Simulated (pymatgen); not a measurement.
# Site occupancy in a powder pattern: Fe for Ga in V₈Ga₄₁

V₈Ga₄₁, trigonal, space group R3̄ (No. 148), a = 13.935 Å and c = 14.883 Å. Kinematic patterns for Mo Kα radiation (0.7107 Å), with 10 %, 30 % and 50 % of the Ga atoms replaced at random by Fe. Each pattern is scaled to its strongest line.

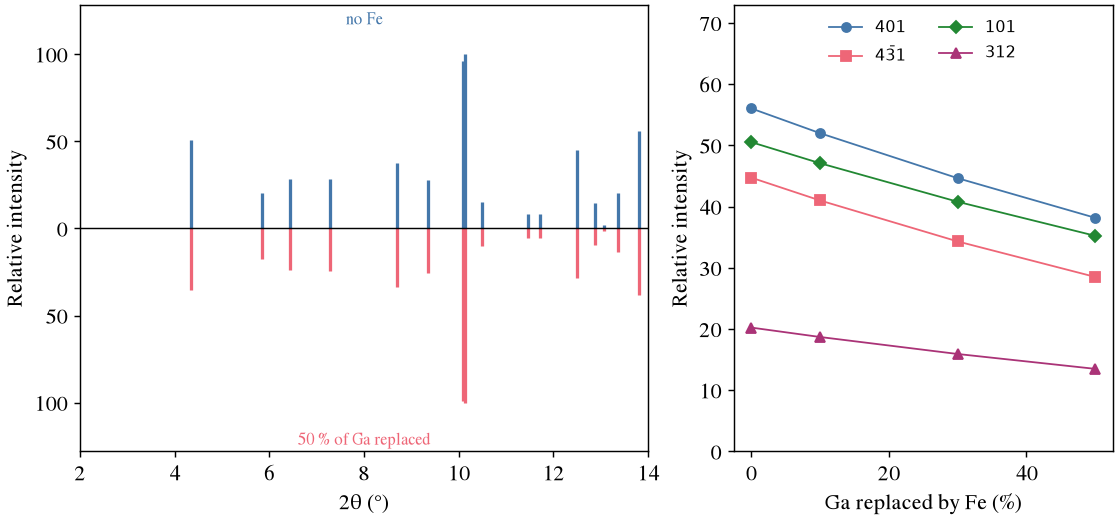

(401) at 13.80° changes most, from 56 % of the strongest line to 38 %. Fe has 26 electrons, Ga 31, so the site scatters X-rays less strongly, and lines in which it adds to or cancels the other atoms grow or fade. The cell was kept fixed, so the lines stay where they are; in a real solid solution the lattice constants would change too and shift them.

Unless a measurement is named, the values are calculated.

Measured cost of the runs behind these results (pymatgen, X-ray powder pattern, V8Ga41): 4 runs, 1.2 s each, on 1 thread of Arm Neoverse V2, shared host.
